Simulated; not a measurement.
# MgH2O2: convergence and level of theory in optics

Settings are changed, step by step, from a base run on MgH2O2.

Calculated with an electronic-structure code; DFT, PBE, plane-wave PAW, default files, scalar-relativistic, independent-particle optical response without local fields.

## Step 1: Set-up

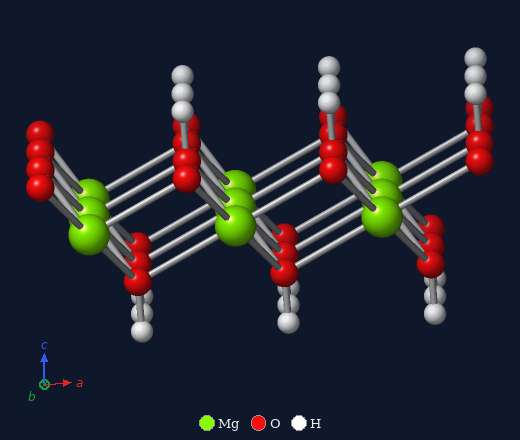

The starting structure, seen nearly edge on (magnesium green, oxygen red, hydrogen white). 3×3×1 cells are drawn. Some periodic images of atoms are drawn too.

The cell holds 5 atoms: 1 Mg, 2 O and 2 H. Its edges and angles: a = 3.148 Å, b = 3.148 Å, c = 31.754 Å, α = 90.0°, β = 90.0°, γ = 60.0°. It derives from MgH2O2. One layer cut from layered MgH2O2. Vacuum lies along c. The height across the vacuum is the one that the program set for its solve, not the one typed.

## Step 2: Relaxation

Spectra hang on bond lengths, so the cell is first brought to its minimum.

This step: DFT, PBE, plane-wave PAW, default files, scalar-relativistic, relaxation.

Contents of input.yaml:

```yaml
crystal:
  lattice:
    - [3.148, 0.0, 0.0]
    - [1.574, 2.72624797, 0.0]
    - [0.0, 0.0, 19.9770838]
  atoms:
    - { symbol: Mg, position: [0.3333, 0.3333, 0.5] }
    - { symbol: O, position: [0.0, 0.0, 0.55231831] }
    - { symbol: O, position: [0.6666, 0.6666, 0.44768169] }
    - { symbol: H, position: [0.9717, 0.9717, 0.59954115] }
    - { symbol: H, position: [0.6949, 0.6949, 0.40045885] }
  periodic: [true, true, false]
kpoints:
  mp_grid: { grid: [10, 10, 1] }
scf:
  occupations: { method: fermi_dirac, width: 0.05 }
hamiltonian:
  xc: pbe
  pseudopotentials: { kind: paw }
output:
  forces: true
  stress: true
relax:
  f_tol: 0.02
  max_steps: 50
  cell: {}
```

Launch:

```
$ dft run input.yaml --threads 4 --pin off --max-ram 8192MiB --backend cpu --events-out ev --progress --plain --runs-dir out
```

Numbers of over 12 decimals in the logs are rounded to 6 here.

Output:

```text
[...]
cell:  # Å, volume = 278.8966 Å³
    - [3.184808, 0.000346175, 0]
    - [1.592704, 2.757951, 0]
    - [0, 0, 31.754168]
  atoms:
    - { symbol: Mg, position: [0.333300, 0.333300, 0.314558] }
    - { symbol: O, position: [-1.849330465766995e-5, -1.8493304657670504e-5, 0.347137] }
    - { symbol: O, position: [0.666618, 0.666618, 0.281980] }
    - { symbol: H, position: [0.999901, 0.999901, 0.377492] }
    - { symbol: H, position: [0.666699, 0.666699, 0.251625] }
[key lines of the parts left out:]
SCF converged after 5 iterations
Free energy (F): -3094.014792 eV
Fermi energy:    -2.843783 eV
P = ½ c Tr σ = 0.0152 N/m
```

Wall time 12 s (4 threads of Arm Neoverse V2, shared host); peak memory 0.58 GiB.

With the open boundary the program solves in a cell lengthened to 31.8 Å along the normal; volumes below are of that cell.

Relaxation path:

```tsv
step	energy less that of the first step (eV)	largest force component (eV/Å)	volume (Å³)
1	0.0000	0.4023	272.52
2	-0.0105	0.1009	275.27
3	-0.0152	0.2840	279.40
4	-0.0133	0.3971	280.94
5	-0.0194	0.0355	279.11
6	-0.0205	0.0014	278.43
7*	-0.0255	0.0015	278.43
8	-0.0253	0.0008	278.90
9*	-0.0257	0.0008	278.90
```

Relaxation steps marked * repeat the geometry before them on a plane-wave basis chosen anew for their cell, so energy and pressure can jump there. Relaxation step 4 was tried and not accepted.

Forces are held to the 4 operations that the run works with; a distortion that breaks them can't arise in this run.

```tsv
cell as run	before	after	change
a (Å)	3.148	3.185	+1.2 %
b (Å)	3.148	3.185	+1.2 %
γ (°)	60.00	59.99	-0.0 %
```

The atoms that moved most (Å, along periodic axes as changes of fractional coordinates times the final cell, across vacuum about the mean position):

```tsv
atom	dx	dy	dz	length
H4	0.135	0.078	0.010	0.156
H5	-0.135	-0.078	-0.010	0.156
O3	0.000	0.000	0.011	0.011
O2	0.000	0.000	-0.011	0.011
```

Final coordinates:

```xyz
5
Lattice="3.1848 0.0003 0.0000 1.5927 2.7580 0.0000 0.0000 0.0000 31.7542" Properties=species:S:1:pos:R:3
Mg    1.5923    0.9193    9.9885
O    -0.0001   -0.0001   11.0230
O     3.1848    1.8387    8.9540
H     4.7770    2.7580   11.9869
H     3.1852    1.8390    7.9901
```

The relaxation ends with a largest force component of 8.4e-4 eV/Å.

## Step 3: Spectrum

The spectrum is a sum over vertical transitions between filled and empty bands at the fixed density, so many empty bands are needed.

This step: DFT, PBE, plane-wave PAW, default files, scalar-relativistic, independent-particle optical response without local fields.

Contents of input.yaml:

```yaml
crystal:
  lattice:
    - [3.1848076517, 0.0003461755, 0.0]
    - [1.5927036226, 2.7579512448, 0.0]
    - [0.0, 0.0, 19.0]
  atoms:
    - { symbol: Mg, position: [0.3333, 0.3333, 0.5] }
    - { symbol: O, position: [-1.84933e-05, -1.84933e-05, 0.5544476037] }
    - { symbol: O, position: [0.6666184933, 0.6666184933, 0.4455523963] }
    - { symbol: H, position: [0.999900605, 0.999900605, 0.6051787055] }
    - { symbol: H, position: [0.666699395, 0.666699395, 0.3948212945] }
kpoints:
  mp_grid: { grid: [10, 10, 1] }
scf:
  occupations: { method: fixed }
hamiltonian:
  xc: pbe
  pseudopotentials: { kind: paw }
output:
  optics:
    e_range: [0, 20]
    de: 0.05
    sigma: 0.1
    nscf_kmesh: { grid: [14, 14, 1] }
    bands: { spectra_wanted_up_to: 20 }
```

Output:

```text
[...]
Crystal: 5 atoms, lattice volume = 166.877 Å³
Basis set: ecut = 420 eV, 3267 PW (Γ)
Bands: 17, of which v1, the nominal top of the filled ones, is band 12 counted from 1 (11 counted from 0)
[...]
k-points: 31 of 100
[...]
SCF 1 converged in 9 iterations: F = -3094.014681 eV  dr2 = 5.00e-13
[...]
SCF converged after 9 iterations
Free energy (F): -3094.014681 eV
[...]
Fermi energy:    -2.722438 eV
[...]
(head of the table of spectra)
# eps_inf(xx yy zz) = 1.418960 1.418943 1.444949
# eps_inf_bands = all
# eps_inf_summed_bands(xx yy zz) = 1.395717 1.395696 1.426793
# eps_inf_completed(xx yy zz) = 1.418960 1.418943 1.444949
# k_sum = mesh_cells
# eps2_relative_error = 0.0016
# eps_inf_relative_error = 0.0044
# f_sum_n_eff(xx yy zz) = 10.370445 10.370025 11.695560 of n_electrons = 24.000000
# f_sum_n_eff_momentum_only(xx yy zz) = 9.550646 9.550007 10.992651
# n_bands = 64
# n_bands_set_by = photon_energy
# valid_up_to_ev = 26.266342
# evaluated_top_ev = 103.400000
# all_electron_strengths = true
# band_completion = completed
# lanczos_steps = 7
# wanted_up_to_ev = 20.000000
# change_inside_cells = 0.0005 (estimated)
```

Elapsed: 17 s, on 4 threads; peak memory 1.1 GiB.

This step gave:

- static polarisability along x: 0.6335 Å
- onset (0.5 % absorbance, or the direct gap if higher): 3.360 eV
- strongest absorbance peak: 12.19 eV
- peak absorbance: 13.23 %
- least direct gap on the mesh: 3.360 eV
- bands summed: 64
- spectra valid up to: 26.27 eV
- program's estimate of the k-sum error in Im epsilon: 0.16 %
- electrons in the f-sum: 10.37

The absorbance of the free sheet, E ∥ x or y has structure finer than the step of the table below, so its rows give means over 1 eV, whole bins alone (the curve runs from 0 to 20 eV). Peaks (eV: height): 12.2: 13.2, 12.7: 11.1, 13.7: 10.0, 14.7: 7.33, 17.8: 8.41.

The absorbance of the free sheet, E ∥ x or y by photon energy; means over each step:

```tsv
photon energy (eV)	absorbance of the free sheet, E ∥ x or y (%)
2	0
3	0.145
4	0.732
5	0.694
6	0.741
7	1.27
8	1.24
9	2.73
10	3.18
11	4.67
12	8.76
13	8.38
14	6.28
15	5.98
16	5.55
17	4.06
18	6.92
19	5.58
```

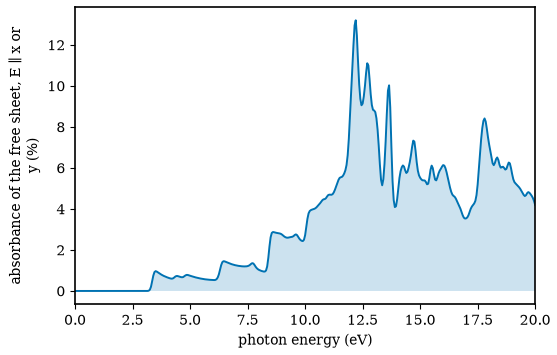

Absorbance of the free sheet, E ∥ x or y against photon energy.

## Step 4: Biaxial strain, x +4.0 %, y +4.0 %

How does the response follow a deformation of the cell?

input.yaml: that of step 3 with these lines changed.

```diff
@@ -2,4 +2,4 @@
   lattice:
-    - [3.1848076517, 0.0003461755, 0.0]
-    - [1.5927036226, 2.7579512448, 0.0]
+    - [3.3121999578, 0.0003600225, 0.0]
+    - [1.6564117675, 2.8682692946, 0.0]
     - [0.0, 0.0, 19.0]
@@ -12,3 +12,3 @@
 kpoints:
-  mp_grid: { grid: [10, 10, 1] }
+  mp_grid: { grid: [9, 9, 1] }
 scf:
```

Output:

```text
[...]
Crystal: 5 atoms, lattice volume = 180.494 Å³
Basis set: ecut = 420 eV, 3579 PW (Γ)
Bands: 17, of which v1, the nominal top of the filled ones, is band 12 counted from 1 (11 counted from 0)
[...]
k-points: 25 of 81
[...]
SCF 1 converged in 9 iterations: F = -3093.934016 eV  dr2 = 7.16e-13
[...]
SCF converged after 9 iterations
Free energy (F): -3093.934016 eV
[...]
Fermi energy:    -3.064470 eV
[...]
(head of the table of spectra)
# eps_inf(xx yy zz) = 1.420483 1.420463 1.421547
# eps_inf_bands = all
# eps_inf_summed_bands(xx yy zz) = 1.399203 1.399182 1.404326
# eps_inf_completed(xx yy zz) = 1.420483 1.420463 1.421547
# k_sum = mesh_cells
# eps2_relative_error = 0.0014
# eps_inf_relative_error = 0.0044
# f_sum_n_eff(xx yy zz) = 10.361200 10.361033 11.631874 of n_electrons = 24.000000
# f_sum_n_eff_momentum_only(xx yy zz) = 9.581582 9.581106 10.948743
# n_bands = 67
# n_bands_set_by = photon_energy
# valid_up_to_ev = 25.765921
# evaluated_top_ev = 102.750000
# all_electron_strengths = true
# band_completion = completed
# lanczos_steps = 7
# wanted_up_to_ev = 20.000000
# change_inside_cells = 0.0004 (estimated)
```

It took 19 s on 4 threads; peak memory 1.2 GiB.

This step gave:

* static polarisability along x: 0.6358 Å
* onset (0.5 % absorbance, or the direct gap if higher): 3.491 eV
* strongest absorbance peak: 11.64 eV
* peak absorbance: 11.15 %
* least direct gap on the mesh: 3.491 eV
* bands summed: 67
* spectra valid up to: 25.77 eV
* program's estimate of the k-sum error in Im epsilon: 0.14 %
* electrons in the f-sum: 10.36

The atoms keep their fractional positions in the strained cell; they aren't relaxed.

The absorbance of the free sheet has structure finer than the step of the table below, so its rows give means over 2 eV, whole bins alone (the curve runs from 0 to 20 eV). Peaks (eV: height): base run 12.2: 13.2, 12.7: 11.1, 13.7: 10.0, 14.7: 7.33, 17.8: 8.41; biaxial strain, x +4.0 %, y +4.0 % 11.7: 11.1, 12.4: 8.05, 13.2: 8.62, 14.2: 6.84, 16.9: 7.36.

The runs together. The absorbance of the free sheet by photon energy; means over each step:

```tsv
photon energy (eV)	base run (%)	biaxial strain, x +4.0 %, y +4.0 % (%)
2	0	0
4	0.620	0.689
6	0.870	1.08
8	1.63	2.01
10	3.35	3.69
12	8.09	7.61
14	6.48	5.63
16	5.14	4.92
18	6.00	4.96
```

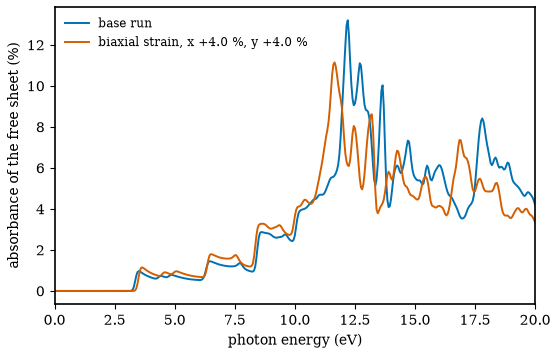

Absorbance of the free sheet, plotted against photon energy.

The static polarisability goes from 0.633 to 0.636 Å, the least direct gap goes from 3.36 to 3.49 eV, the onset goes from 3.36 to 3.49 eV and the strongest peak goes from 12.2 to 11.6 eV, at about the same cost.

## Step 5: Spin-orbit coupling

Spin-orbit coupling splits p, d and f bands, most on heavy atoms, and doubles the states to solve for.

This step: DFT, PBE, plane-wave PAW, default files, with spin-orbit coupling, independent-particle optical response without local fields.

input.yaml, the sections that differ from step 4:

```yaml
crystal:
  lattice:
    - [3.1848076517, 0.0003461755, 0.0]
    - [1.5927036226, 2.7579512448, 0.0]
    - [0.0, 0.0, 19.0]
  atoms:
    - { symbol: Mg, position: [0.3333, 0.3333, 0.5] }
    - { symbol: O, position: [-1.84933e-05, -1.84933e-05, 0.5544476037] }
    - { symbol: O, position: [0.6666184933, 0.6666184933, 0.4455523963] }
    - { symbol: H, position: [0.999900605, 0.999900605, 0.6051787055] }
    - { symbol: H, position: [0.666699395, 0.666699395, 0.3948212945] }
kpoints:
  mp_grid: { grid: [10, 10, 1] }
hamiltonian:
  xc: pbe
  pseudopotentials: { kind: paw_fr }
magnetization:
  noncollinear: true
  spin_orbit: true
# scf, output: as in step 4
```

Output:

```text
[...]
Crystal: 5 atoms, lattice volume = 166.877 Å³
Basis set: ecut = 420 eV, 3267 PW (Γ)
Bands: 34, of which v1, the nominal top of the filled ones, is band 24 counted from 1 (23 counted from 0)
[...]
k-points: 31 of 100
[...]
SCF 1 converged in 10 iterations: F = -3094.058110 eV  dr2 = 3.91e-13
[...]
SCF converged after 10 iterations
Magnetization: |M| = 0.0000 μB,  M = (+0.0000, +0.0000, +0.0000) μB
[...]
Free energy (F): -3094.058110 eV
[...]
Fermi energy:    -2.710633 eV
[...]
(head of the table of spectra)
# eps_inf(xx yy zz) = 1.418952 1.418933 1.444962
# eps_inf_bands = all
# eps_inf_summed_bands(xx yy zz) = 1.395366 1.395344 1.426570
# eps_inf_completed(xx yy zz) = 1.418952 1.418933 1.444962
# k_sum = mesh_cells
# eps2_relative_error = 0.0016
# eps_inf_relative_error = 0.0045
# f_sum_n_eff(xx yy zz) = 10.318473 10.317767 11.658350 of n_electrons = 24.000000
# f_sum_n_eff_momentum_only(xx yy zz) = 9.516596 9.515894 10.973116
# n_bands = 127
# n_bands_set_by = photon_energy
# valid_up_to_ev = 26.254413
# evaluated_top_ev = 103.400000
# all_electron_strengths = true
# band_completion = completed
# lanczos_steps = 7
# wanted_up_to_ev = 20.000000
# change_inside_cells = 0.0004 (estimated)
```

Elapsed: 2.9 min, on 4 threads; peak memory 2.6 GiB; 11 min of CPU time.

This step gave:

```
static polarisability along x                         : 0.6334 Å
onset (0.5 % absorbance, or the direct gap if higher) : 3.356 eV
strongest absorbance peak                             : 12.19 eV
peak absorbance                                       : 13.23 %
least direct gap on the mesh                          : 3.348 eV
bands summed                                          : 127
spectra valid up to                                   : 26.25 eV
program's estimate of the k-sum error in Im epsilon   : 0.16 %
electrons in the f-sum                                : 10.32
```

The absorbance of the free sheet has structure finer than the step of the table below, so its rows give means over 1 eV, whole bins alone (the curve runs from 0 to 20 eV). Peaks (eV: height): base run 12.2: 13.2, 12.7: 11.1, 13.7: 10.0, 14.7: 7.33, 17.8: 8.41; spin-orbit coupling 12.2: 13.2, 12.7: 11.1, 13.7: 10.0, 14.7: 7.33, 17.8: 8.42.

The runs together. Absorbance of the free sheet against photon energy; means over each step:

```tsv
photon energy (eV)	base run (%)	spin-orbit coupling (%)
2	0	0
3	0.145	0.145
4	0.732	0.732
5	0.694	0.694
6	0.741	0.741
7	1.27	1.27
8	1.24	1.24
9	2.73	2.73
10	3.18	3.18
11	4.67	4.67
12	8.76	8.76
13	8.38	8.38
14	6.28	6.28
15	5.98	5.98
16	5.55	5.55
17	4.06	4.06
18	6.92	6.92
19	5.58	5.58
```

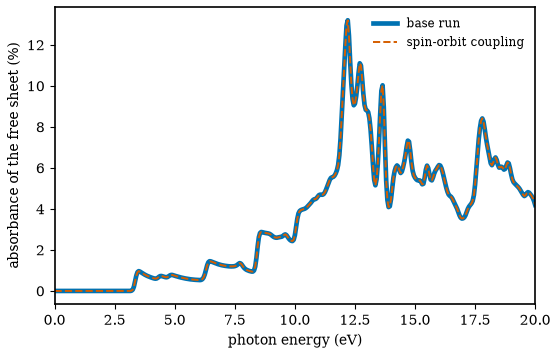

Absorbance of the free sheet against photon energy.

The static polarisability stays at 0.633 Å, the least direct gap goes from 3.36 to 3.35 eV, the onset stays at 3.36 eV and the strongest peak stays at 12.2 eV, at 10 times the base run's time.

## Step 6: One more variant

In this try the input is made faulty on purpose, to show what that does.

This step: DFT, PBE, plane-wave PAW, default files, scalar-relativistic, independent-particle optical response without local fields.

input.yaml: that of step 5 with these lines changed.

```diff
@@ -15,8 +15,6 @@
   occupations: { method: fixed }
+  max_iter: 60
 hamiltonian:
   xc: pbe
-  pseudopotentials: { kind: paw_fr }
-magnetization:
-  noncollinear: true
-  spin_orbit: true
+  pseudopotentials: { kind: paw }
 output:
@@ -28 +26,2 @@
     bands: { spectra_wanted_up_to: 20 }
+    scheme: cold
```

Output:

```text
Error: YAML parse error: error: line 27 column 13: output.optics.scheme: cold is refused: its kernel is skewed, so a line and its antiresonant partner do not cancel as a pair of levels closes, which can overweight such pairs tenfold and more. Type one of fermi_dirac, gaussian, methfessel_paxton (the default is gaussian). cold is still served as scf.occupations.method
  --> <input>:27:13
   |
25 |     nscf_kmesh: { grid: [14, 14, 1] }
26 |     bands: { spectra_wanted_up_to: 20 }
27 |     scheme: cold
```

Wall time 0.02 s (4 threads); peak memory 0.023 GiB.

The run ended with an error.

The fault put into the input: cold smearing asked as the line shape (output.optics.scheme = "cold").

The base run's input doesn't have this fault.

## Step 7: Uniaxial strain, x +4.0 %

input.yaml: that of step 6 with these lines changed.

```diff
@@ -2,4 +2,4 @@
   lattice:
-    - [3.1848076517, 0.0003461755, 0.0]
-    - [1.5927036226, 2.7579512448, 0.0]
+    - [3.3121999578, 0.0003461755, 0.0]
+    - [1.6564117675, 2.7579512448, 0.0]
     - [0.0, 0.0, 19.0]
@@ -15,3 +15,2 @@
   occupations: { method: fixed }
-  max_iter: 60
 hamiltonian:
@@ -26,2 +25 @@
     bands: { spectra_wanted_up_to: 20 }
-    scheme: cold
```

Output:

```text
[...]
Crystal: 5 atoms, lattice volume = 173.552 Å³
Basis set: ecut = 420 eV, 3447 PW (Γ)
Bands: 17, of which v1, the nominal top of the filled ones, is band 12 counted from 1 (11 counted from 0)
[...]
k-points: 52 of 100
[...]
SCF 1 converged in 9 iterations: F = -3093.983742 eV  dr2 = 5.58e-13
[...]
SCF converged after 9 iterations
Free energy (F): -3093.983742 eV
[...]
Fermi energy:    -2.853778 eV
[...]
(head of the table of spectra)
# eps_inf(xx yy zz) = 1.423070 1.416296 1.433039
# eps_inf_bands = all
# eps_inf_summed_bands(xx yy zz) = 1.401417 1.394555 1.415538
# eps_inf_completed(xx yy zz) = 1.423070 1.416296 1.433039
# k_sum = mesh_cells
# eps2_relative_error = 0.0010
# eps_inf_relative_error = 0.0044
# f_sum_n_eff(xx yy zz) = 10.434985 10.453504 11.694433 of n_electrons = 24.000000
# f_sum_n_eff_momentum_only(xx yy zz) = 9.626396 9.612833 10.986779
# n_bands = 66
# n_bands_set_by = photon_energy
# valid_up_to_ev = 26.053546
# evaluated_top_ev = 103.200000
# all_electron_strengths = true
# band_completion = completed
# lanczos_steps = 7
# wanted_up_to_ev = 20.000000
# change_inside_cells = 0.0004 (estimated)
```

It took 29 s on 4 threads; peak memory 1.5 GiB; 1.9 min of CPU time.

Read-outs, printed or worked out from the files:

* static polarisability along x: 0.6397 Å
* onset (0.5 % absorbance, or the direct gap if higher): 3.460 eV
* strongest absorbance peak: 11.93 eV
* peak absorbance: 12.89 %
* least direct gap on the mesh: 3.388 eV
* bands summed: 66
* spectra valid up to: 26.05 eV
* program's estimate of the k-sum error in Im epsilon: 0.1 %
* electrons in the f-sum: 10.43

The atoms keep their fractional positions in the strained cell; they aren't relaxed.

The static polarisability goes from 0.633 to 0.640 Å, the least direct gap goes from 3.36 to 3.39 eV, the onset goes from 3.36 to 3.46 eV and the strongest peak goes from 12.2 to 11.9 eV, at 1.7 times the base run's time.

(Part 1 of 2 ends here.)

[Logs are printed without paths, hosts, clocks, repeated set-up lines and the standing remarks that a program may print on its own settings, such as how far it seeks lower states.]

[Hosts, paths, dates, database ids (printed as entryN), source tags and the programs' standing remarks are cut or masked in the printed files.]
